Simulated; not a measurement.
# MoTe₂: density of states by element and shell

MoTe₂ (space group P6₃/mmc, No. 194), a = 3.518 Å and c = 13.974 Å. Calculated with the RPBE functional (a plane-wave cutoff of 420 eV and 12 × 12 × 2 k-points); the density of states was taken on 18 × 18 × 4 k-points. Zero is the top of the valence band. Much of the empty weight without a curve is what the projection leaves unassigned; the run counts them as Mo 5p, though other empty shells have a part in them.

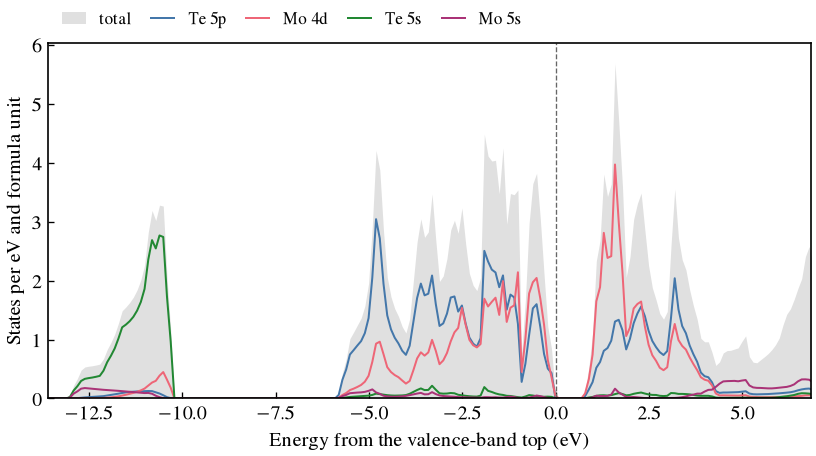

## Read from the plot

1. Which shell makes up most of the top of the valence band?
2. Which shell gives the states between −13.0 and −10.3 eV, and how many electrons per formula unit do they hold?
3. What are the lowest empty states made of?

## Answers

1. A mix of Mo 4d (56 %) and Te 5p (40 %), counted over the uppermost 1 eV.
2. Mainly Te 5s (80 %); 4 electrons.
3. Mostly Mo 4d (63 %) with Te 5p (30 %), counted over 1.5 eV from the edge.

RPBE as a rule gives too small a gap. Spin–orbit coupling is left out; with Te it would split and shift some states.

Cost of the run (SCF, bands and DOS, RPBE, Te2Mo, 6 atoms, k-mesh 12×12×2, cutoff 420 eV, dense mesh 18×18×4): 26 s of wall time on 4 threads of Arm Neoverse V2, shared host.
